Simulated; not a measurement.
# LaNbO4 (C2/c): the host for defect calculations, part 3 of 3

Aim: the runs on the perfect crystal LaNbO4 (C2/c) that a defect calculation needs first.

Plane-wave PAW DFT, LDA; single point of the host's primitive cell on a dense mesh (the session's first sound run).

So far: The structure; Primitive cell on a dense mesh; Self-consistent run; Defect free supercell relaxed from its symmetric sites.

### 5. Defect free supercell relaxed from displaced atoms

This step: plane-wave PAW DFT, LDA; relaxation of the defect-free supercell from random displacements, a test of the host's stability.

Input file pristine.rattled/input.yaml:

```yaml
crystal:
  lattice:
    - [3.5788234939, -5.6333765763, 0.0346514914]
    - [3.5788234939, 5.6333765763, 0.0346514914]
    - [-6.599371773, 0.0, 7.7802319265]
  atoms:
    - { symbol: La, position: [0.6314515969, 0.3685484031, 0.375] }
    - { symbol: La, position: [0.3685484031, 0.6314515969, 0.125] }
    - { symbol: Nb, position: [0.098126529, 0.901873471, 0.375] }
    - { symbol: Nb, position: [0.901873471, 0.098126529, 0.125] }
    - { symbol: O, position: [0.7984677505, 0.7375102985, 0.1509928428] }
    - { symbol: O, position: [0.2624897015, 0.2015322495, 0.0990071572] }
    - { symbol: O, position: [0.2015322495, 0.2624897015, 0.3490071572] }
    - { symbol: O, position: [0.7375102985, 0.7984677505, 0.4009928428] }
    - { symbol: O, position: [0.0562581493, 0.6451411214, 0.4190070806] }
    - { symbol: O, position: [0.3548588786, 0.9437418507, 0.3309929194] }
    - { symbol: O, position: [0.9437418507, 0.3548588786, 0.0809929194] }
    - { symbol: O, position: [0.6451411214, 0.0562581493, 0.1690070806] }
    - { symbol: La, position: [0.6314515969, 0.3685484031, 0.875] }
    - { symbol: La, position: [0.3685484031, 0.6314515969, 0.625] }
    - { symbol: Nb, position: [0.098126529, 0.901873471, 0.875] }
    - { symbol: Nb, position: [0.901873471, 0.098126529, 0.625] }
    - { symbol: O, position: [0.7984677505, 0.7375102985, 0.6509928428] }
    - { symbol: O, position: [0.2624897015, 0.2015322495, 0.5990071572] }
    - { symbol: O, position: [0.2015322495, 0.2624897015, 0.8490071572] }
    - { symbol: O, position: [0.7375102985, 0.7984677505, 0.9009928428] }
    - { symbol: O, position: [0.0562581493, 0.6451411214, 0.9190070806] }
    - { symbol: O, position: [0.3548588786, 0.9437418507, 0.8309929194] }
    - { symbol: O, position: [0.9437418507, 0.3548588786, 0.5809929194] }
    - { symbol: O, position: [0.6451411214, 0.0562581493, 0.6690070806] }
basis:
  ecutwfc: 420
  xc_grid: 2
hamiltonian:
  xc: lda
kpoints:
  mp_grid: { grid: [1, 1, 1] }
scf:
  occupations: { method: fermi_dirac, width: 0.01 }
  max_iter: 80
output:
  forces: true
relax:
  f_tol: 0.01
  max_steps: 120
  random_displacement: { amplitude: 0.08, seed: 57 }
checkpoint:
  write: "../pristine.rattled.run"
  compress: false
  write_wavefunctions: false
  write_every: 100000
```

The run is started by

```console
$ dft run input.yaml --threads 4 --pin off --max-ram 7536MiB --backend cpu --events-out ev --progress --plain --runs-dir out
```

Numbers of over 12 decimals in the logs are rounded to 6 here.

What it wrote:

```text
[...]
Crystal: 24 atoms, lattice volume = 316.289 Å³
Basis set: ecut = 420 eV, 6147 PW (Γ), exchange–correlation on 90×90×144 points (8 copies of the dense FFT grid, shifted against one another)
Bands: 120, of which v1, the nominal top of the filled ones, is band 96 counted from 1 (95 counted from 0)
Symmetry: 1 space group operations
k-points: 1
[...]
SCF iter   1: F=—  HF=-50993.776216 eV  |F-HF|=—  |Δ(HF+E_count)|=         —  Δρ=1.66e-2  dr2=7.55e-1  ethr=1.77e-3  ⟨swp⟩=7.0  Hψ=542  notcnv=0
[...]
SCF iter   8: F=-50993.595170 eV  HF=-50993.595170 eV  |F-HF|=3.36e-7  |Δ(HF+E_count)|=   7.30e-7  Δρ=1.59e-5  dr2=6.96e-7  ethr=1.30e-9  ⟨swp⟩=4.0  Hψ=364  notcnv=0
SCF 1 converged in 8 iterations: F = -50993.595170 eV  dr2 = 6.96e-7
[...]
relax step   1: F+E_penalty+E_count = -50993.59517006 eV  Δ(F+E_penalty+E_count) = +0.000e0 eV  max|allowed force component| = 3.652e0 eV/Å  Δτ_max = 0.0000 Å  (8 SCF iters, dr2 threshold 2.50e-6 eV, accepted)
[...]
relax step   2: F+E_penalty+E_count = -50994.95004380 eV  Δ(F+E_penalty+E_count) = -1.355e0 eV  max|allowed force component| = 1.120e0 eV/Å  Δτ_max = 0.1959 Å  (7 SCF iters, dr2 threshold 1.00e-4 eV, accepted)
relax step   3: F+E_penalty+E_count = -50995.23815853 eV  Δ(F+E_penalty+E_count) = -2.881e-1 eV  max|allowed force component| = 3.570e-1 eV/Å  Δτ_max = 0.1940 Å  (7 SCF iters, dr2 threshold 7.84e-5 eV, accepted)
relax step   4: F+E_penalty+E_count = -50995.11952543 eV  Δ(F+E_penalty+E_count) = +1.186e-1 eV  max|allowed force component| = 7.561e-1 eV/Å  Δτ_max = 0.1663 Å  (7 SCF iters, dr2 threshold 1.20e-5 eV, rejected (line search))
relax step   5: F+E_penalty+E_count = -50995.34054120 eV  Δ(F+E_penalty+E_count) = -1.024e-1 eV  max|allowed force component| = 1.225e-1 eV/Å  Δτ_max = 0.0832 Å  (9 SCF iters, accepted)
relax step   6: F+E_penalty+E_count = -50995.35899240 eV  Δ(F+E_penalty+E_count) = -1.845e-2 eV  max|allowed force component| = 9.890e-3 eV/Å  Δτ_max = 0.0440 Å  (7 SCF iters, dr2 threshold 1.52e-6 eV, accepted)
iter 1 solved again at ethr=1.81e-10 eV; its pass at ethr=3.10e-3 eV (dr2=3.47e-7 eV) is discarded
[...]
SCF iter   4: F=-50995.358992 eV  HF=-50995.358992 eV  |F-HF|=7.86e-10  |Δ(HF+E_count)|=   1.33e-8  Δρ=8.49e-7  dr2=2.67e-9  ethr=5.21e-11  ⟨swp⟩=4.0  Hψ=352  notcnv=0
SCF 7 converged in 4 iterations: F = -50995.358992 eV  dr2 = 2.67e-9
relax step   7: F+E_penalty+E_count = -50995.35899246 eV  Δ(F+E_penalty+E_count) = -5.956e-8 eV  max|allowed force component| = 9.685e-3 eV/Å  Δτ_max = 0.0000 Å  (4 SCF iters, accepted)
SCF converged after 4 iterations
Free energy (F): -50995.358992 eV
[...]
Internal energy: -50995.358992 eV  (E = F + TS)
E sigma→0 (E₀):  -50995.358992 eV
Fermi energy:    11.175407 eV
[...]
--- Forces (eV/Å), atoms counted from 1 ---
  atom   1  La     0.00175249    -0.00968462    -0.00320537
  atom   2  La     0.00163820     0.00358370     0.00092067
  atom   3  Nb    -0.00359668    -0.00513838    -0.00046703
  atom   4  Nb    -0.00094328     0.00125993    -0.00731970
  atom   5  O      0.00850216     0.00182070    -0.00184307
  atom   6  O     -0.00088910    -0.00219967     0.00412425
  atom   7  O     -0.00030527     0.00550747     0.00435631
  atom   8  O      0.00519560     0.00217991    -0.00572989
  atom   9  O     -0.00030371     0.00553193     0.00000521
  atom  10  O     -0.00241622     0.00530026    -0.00015578
  atom  11  O      0.00023108    -0.00376335    -0.00067712
  atom  12  O     -0.00132127    -0.00516613     0.00581390
  atom  13  La    -0.00018183    -0.00331294     0.00366381
  atom  14  La     0.00027796     0.00646208     0.00360762
  atom  15  Nb    -0.00078844    -0.00106147     0.00352670
  atom  16  Nb     0.00273708     0.00241888     0.00628330
  atom  17  O      0.00064385    -0.00623015    -0.00675593
  atom  18  O     -0.00604852    -0.00349720     0.00100525
  atom  19  O     -0.00447636     0.00314558    -0.00222922
  atom  20  O      0.00244452     0.00489667    -0.00293066
  atom  21  O     -0.00178000     0.00263164     0.00080123
  atom  22  O     -0.00037636     0.00164617    -0.00357700
  atom  23  O     -0.00328202    -0.00327285    -0.00074079
  atom  24  O      0.00329012    -0.00305618     0.00152374
  max |Σ_I F_I| component: 4.04e-6 eV/Å
--- Relaxed structure (7 steps of the walk, 6 accepted, 0 SCFs on fresh bases) ---
  F+E_penalty+E_count = -50995.35899246 eV   max|allowed force component| = 9.685e-3 eV/Å
  atoms:
    - { symbol: La, position: [0.633484, 0.374767, 0.378129] }
    - { symbol: La, position: [0.373421, 0.634677, 0.128062] }
    - { symbol: Nb, position: [0.101561, 0.906696, 0.378055] }
    - { symbol: Nb, position: [0.905396, 0.102751, 0.128062] }
    - { symbol: O, position: [0.799897, 0.734175, 0.153326] }
    - { symbol: O, position: [0.273530, 0.208050, 0.102881] }
    - { symbol: O, position: [0.206693, 0.274556, 0.352832] }
    - { symbol: O, position: [0.733160, 0.801231, 0.403373] }
    - { symbol: O, position: [0.074139, 0.671071, 0.438723] }
    - { symbol: O, position: [0.337262, 0.934126, 0.317497] }
    - { symbol: O, position: [0.932900, 0.338448, 0.067515] }
    - { symbol: O, position: [0.669603, 0.075221, 0.188545] }
    - { symbol: La, position: [0.633399, 0.374619, 0.878008] }
    - { symbol: La, position: [0.373364, 0.634627, 0.628042] }
    - { symbol: Nb, position: [0.101544, 0.906703, 0.878103] }
    - { symbol: Nb, position: [0.905352, 0.102713, 0.628074] }
    - { symbol: O, position: [0.800114, 0.734695, 0.653386] }
    - { symbol: O, position: [0.273659, 0.208162, 0.602856] }
    - { symbol: O, position: [0.206880, 0.274913, 0.852883] }
    - { symbol: O, position: [0.733278, 0.801259, 0.903351] }
    - { symbol: O, position: [0.074022, 0.670966, 0.938638] }
    - { symbol: O, position: [0.337262, 0.934187, 0.817564] }
    - { symbol: O, position: [0.932848, 0.338409, 0.567467] }
    - { symbol: O, position: [0.669635, 0.075194, 0.688631] }
```

Wall time 2.8 s (4 threads of AMD EPYC 9R45, shared host); peak memory 0.54 GiB.

The steps of the relaxation:

| step | energy less that of the first step (eV) | largest force component (eV/Å) |
| --- | --- | --- |
| 1 | 0.0000 | 3.6523 |
| 2 | -1.3549 | 1.1202 |
| 3 | -1.6430 | 0.3570 |
| 4 | -1.5244 | 0.7561 |
| 5 | -1.7454 | 0.1225 |
| 6 | -1.7638 | 0.0099 |
| 7 | -1.7638 | 0.0097 |

Relaxation step 4 was tried and not accepted.

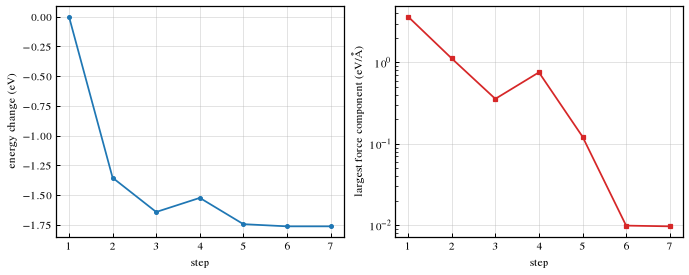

Energy and largest force along the relaxation.

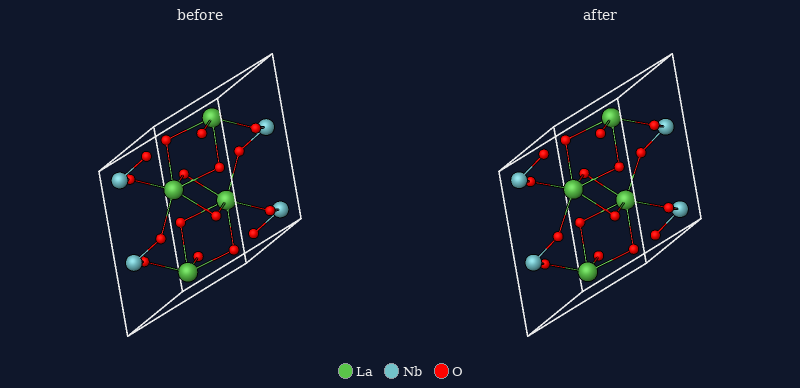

The structure before and after the relaxation, drawn at the same scale.

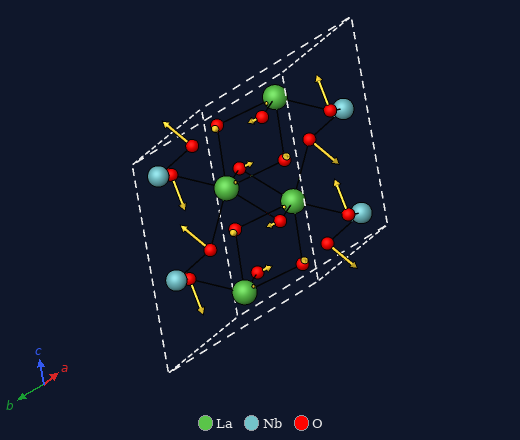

Displacements in the relaxation from the typed sites, exaggerated, the mean shift taken out; the longest in the cell stands for 0.14 Å.

The atoms that moved most (Å, from the sites as typed, ahead of the random displacement, the mean shift of all atoms taken out):

| atom | dx | dy | dz | length |
| --- | --- | --- | --- | --- |
| O9 | 0.018 | 0.038 | 0.131 | 0.137 |
| O23 | -0.017 | -0.038 | -0.130 | 0.137 |
| O11 | -0.017 | -0.038 | -0.130 | 0.137 |
| O10 | -0.017 | 0.038 | -0.130 | 0.137 |
| O21 | 0.018 | 0.038 | 0.130 | 0.137 |
| O24 | 0.017 | -0.038 | 0.130 | 0.137 |
| O22 | -0.017 | 0.038 | -0.130 | 0.136 |
| O12 | 0.018 | -0.038 | 0.129 | 0.136 |

The relaxed structure:

```xyz
24
Lattice="3.5788 -5.6334 0.0347 3.5788 5.6334 0.0347 -6.5994 0.0000 7.7802" Properties=species:S:1:pos:R:3 pbc="T T T"
La    1.1129   -1.4575    2.9769
La    2.7627    1.4718    1.0313
Nb    1.1134    4.5356    2.9763
Nb    2.7628   -4.5216    1.0313
O     4.4783   -0.3702    1.2461
O     1.0445   -0.3689    0.8171
O    -0.6062    0.3823    2.7618
O     2.8293    0.3835    3.1915
O    -0.2283    3.3627    3.4392
O     2.4548    3.3624    2.5143
O     4.1044   -3.3488    0.5693
O     1.4213   -3.3484    1.4927
La   -2.1868   -1.4578    6.8660
La   -0.5373    1.4718    4.9212
Nb   -2.1866    4.5358    6.8668
Nb   -0.5372   -4.5216    4.9215
O     1.1809   -0.3685    5.1367
O    -2.2541   -0.3690    4.7071
O    -3.9042    0.3833    6.6523
O    -0.4697    0.3830    7.0815
O    -3.5282    3.3628    7.3286
O    -0.8451    3.3627    6.4049
O     0.8047   -3.3487    4.4591
O    -1.8789   -3.3487    5.3835
```

The relaxation ends 73 meV an atom lower than the displaced start, with a largest force component of 0.0097 eV/Å.

### 6. What came out

```
supercell relaxed in its symmetry less the displaced and relaxed one : 0.000 eV
energy an atom at the zone centre alone less that on the dense mesh  : 0.043 eV
```

In words: Step 4: First to last step the energy falls by 0.364 eV; the largest move, 0.14 Å, is that of O10 and 7 other atoms alike. Step 5: The energy fell by 1.764 eV from the randomly displaced start; against the sites as typed, O9 ends farthest off, by 0.14 Å, once the mean shift is taken out. The displaced cell ends within 0.01 eV of the symmetric one relaxed in its symmetry, so no lower structure shows in this supercell. All at zero temperature.

[Logs are printed without paths, hosts, clocks, repeated set-up lines and the standing remarks that a program may print on its own settings, such as how far it seeks lower states.]

[Hosts, paths, dates, database ids (printed as entryN), source tags and the programs' standing remarks are cut or masked in the printed files.]

[Runs of the host that timed out are not shown.]

[For some hosts the program warned that the k-mesh of the response run may be too coarse for force constants and the static dielectric constant; such warnings are not always shown.]
